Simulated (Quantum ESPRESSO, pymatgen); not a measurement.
# Lattice constants of LaGa₂: measured and computed

LaGa₂, hexagonal, space group P6/mmm (No. 191), with a = 4.309 Å and c = 4.425 Å, as measured (Zeitschrift f\"ur Kristallographie - New Crystal Structures 216, 497 (2001)). The cell and the atoms were relaxed at zero pressure with six functionals in Quantum ESPRESSO.

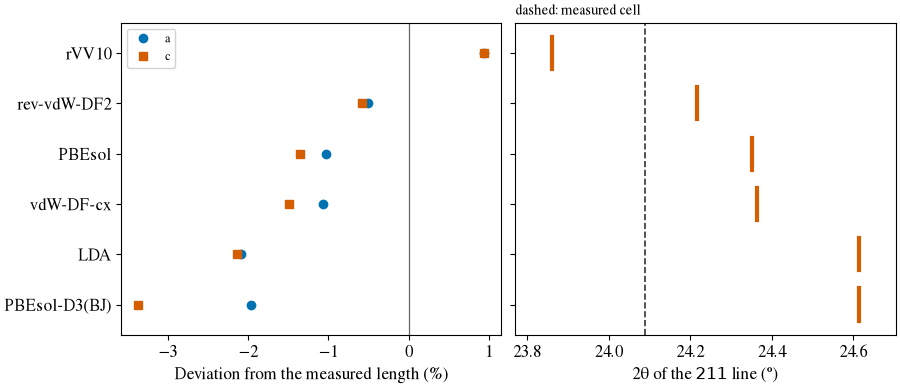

rev-vdW-DF2 comes closest to the measured volume (−1.6 %); PBEsol-D3(BJ) gives the smallest cell (−7.1 %) and rVV10 the largest (+2.8 %). The dispersion correction in PBEsol-D3(BJ) makes the cell's volume 3.9 % smaller than with PBEsol alone, most of all along c. In a powder pattern that matters: with Ag Kα radiation (0.5609 Å) the (211) line stands at 24.09° for the measured cell and between 23.86° and 24.61° for the computed ones. The computed cells leave out thermal expansion and zero-point motion, which usually make a real cell slightly larger; it was measured at 293 K.

| functional | a (Å) | c (Å) | volume (%) |
| --- | --- | --- | --- |
| measured | 4.309 | 4.425 |  |
| PBEsol-D3(BJ) | 4.224 | 4.276 | −7.1 |
| LDA | 4.219 | 4.330 | −6.2 |
| vdW-DF-cx | 4.263 | 4.359 | −3.6 |
| PBEsol | 4.265 | 4.365 | −3.4 |
| rev-vdW-DF2 | 4.287 | 4.399 | −1.6 |
| rVV10 | 4.350 | 4.467 | +2.8 |

Measured cost of the runs behind these results (LaGa2), on shared hosts:

| program | run | level | atoms | k-mesh | cutoff | hardware | wall time |
| --- | --- | --- | --- | --- | --- | --- | --- |
| pymatgen | X-ray powder pattern | – | – | – | – | 4 threads of Arm Neoverse V2 | 1.5 s |
| Quantum ESPRESSO's pw.x | cell relaxation | PBEsol | 3 | 9×9×8 | 544.2 eV | 4 MPI ranks of Arm Neoverse V1 | 3 min |
| Quantum ESPRESSO's pw.x | cell relaxation | LDA | 3 | 9×9×8 | 544.2 eV | 4 MPI ranks of Arm Neoverse V1 | 2.9 min |
| Quantum ESPRESSO's pw.x | cell relaxation | PBEsol-D3(BJ) | 3 | 9×9×8 | 544.2 eV | 4 MPI ranks of Arm Neoverse V1 | 3.1 min |
| Quantum ESPRESSO's pw.x | cell relaxation | vdW-DF-cx | 3 | 9×9×8 | 544.2 eV | 4 MPI ranks of Arm Neoverse V1 | 3.6 min |
| Quantum ESPRESSO's pw.x | cell relaxation | rVV10 | 3 | 9×9×8 | 544.2 eV | 4 MPI ranks of Arm Neoverse V1 | 3.5 min |
| Quantum ESPRESSO's pw.x | cell relaxation | rev-vdW-DF2 | 3 | 9×9×8 | 544.2 eV | 4 MPI ranks of Arm Neoverse V1 | 3.3 min |

[This study's Quantum ESPRESSO runs used version 7.5.]
